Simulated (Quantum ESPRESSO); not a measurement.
# The O K edge of IrO₂ in polarised light

IrO₂, tetragonal, space group P4₂/mnm (No. 136); a = 4.505 Å and c = 3.159 Å. Nearest to the absorbing atom are three Ir at 1.96 to 2.00 Å. The O K edge was computed with LDA in Quantum ESPRESSO's XSpectra, from dipole transitions into the empty bands. One of the 12 atoms of the repeated cell carries a core hole, and the excited electron sits in the lowest empty state. The lines are broadened by a Lorentzian of 0.4 eV half width that widens to 1.75 eV at 25 eV.

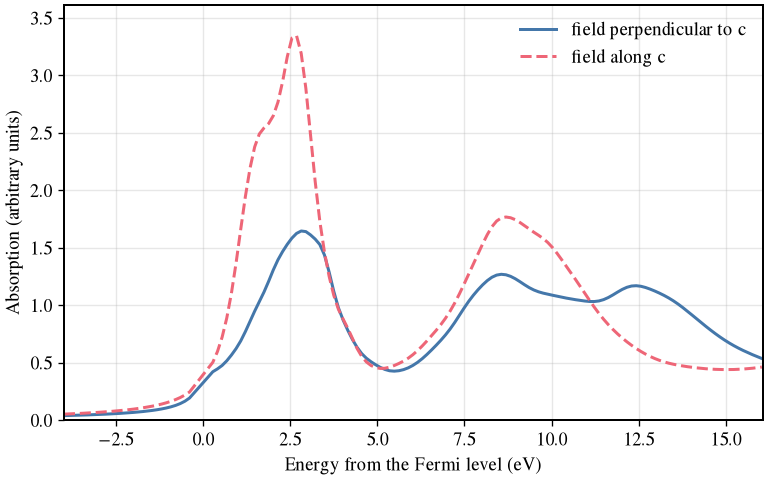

The highest maximum belongs to the field along c, at 2.6 eV; the curve for the field perpendicular to c peaks at 2.9 eV with 49 % of that height. Over the first 5 eV the field along c meets 1.7 times the absorption of the field perpendicular to c. The 1s level is round, so the dependence on direction comes from the empty p states alone. The curves are means over the equivalent atoms of the cell. The cell is small for a core hole: its images are 5.5 Å away. At the upper end the intensity may be too low, as the partial waves used there are incomplete.

Wall times of the underlying runs (LDA, IrO2, cutoff 50 Ry), all on 4 MPI ranks of Intel Xeon 6975P-C (Granite Rapids), shared host:

| program | run | atoms | k-mesh | core hole | wall time |
| --- | --- | --- | --- | --- | --- |
| Quantum ESPRESSO's pw.x | SCF | 6 | 6×6×8 | – | 18 s |
| Quantum ESPRESSO's pw.x | SCF | 12 | 6×6×6 | XCH | 65 s |
| Quantum ESPRESSO's xspectra.x | absorption spectrum | 12 | 7×7×7 | XCH | 3.6 min |

Each time is that of one step. Some steps read the files of earlier runs, which need not all be listed here.

[This study's Quantum ESPRESSO runs used version 7.5.]
